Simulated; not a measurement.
# CdGeAs₂: zone-centre modes as displacements

CdGeAs₂, tetragonal, space group I4̄2d (No. 122). The arrows show how the atoms move in three of the vibrations at the zone centre; half a period later all arrows turn round. Modes computed with PBEsol by linear response (a plane-wave cutoff of 420 eV and 8 × 8 × 8 k-points), at the computed lattice constants.

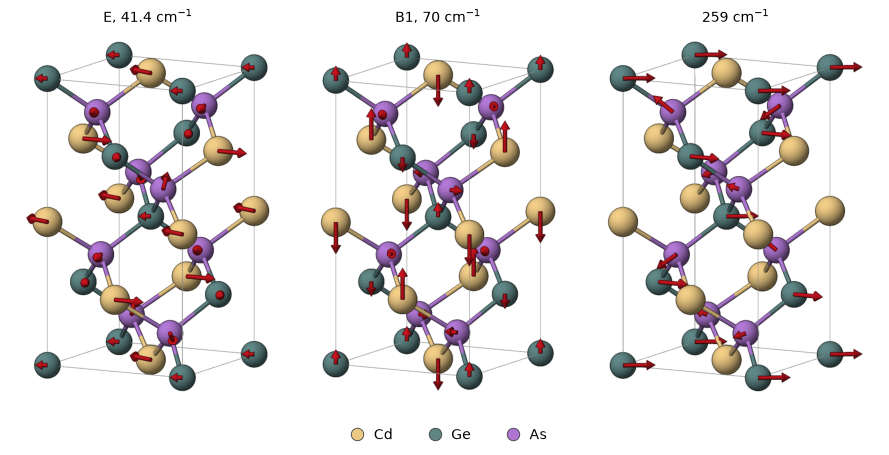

The E mode at 41.4 cm⁻¹ is twofold, so the motion can also point elsewhere; in it Cd has 60 % of the kinetic energy. The B1 mode at 70 cm⁻¹: Cd has 70 % of the kinetic energy. The mode at 259 cm⁻¹ is twofold, so the motion can also point elsewhere; in it Ge has 53 % of the kinetic energy.

Measured cost: 15 s on 1 × NVIDIA GB200 (shared by up to 2 runs) with 16 threads of Arm Neoverse V2, shared host (DFPT phonons, PBEsol, CdGeAs2, 8 atoms, k-mesh 8×8×8, cutoff 420 eV).
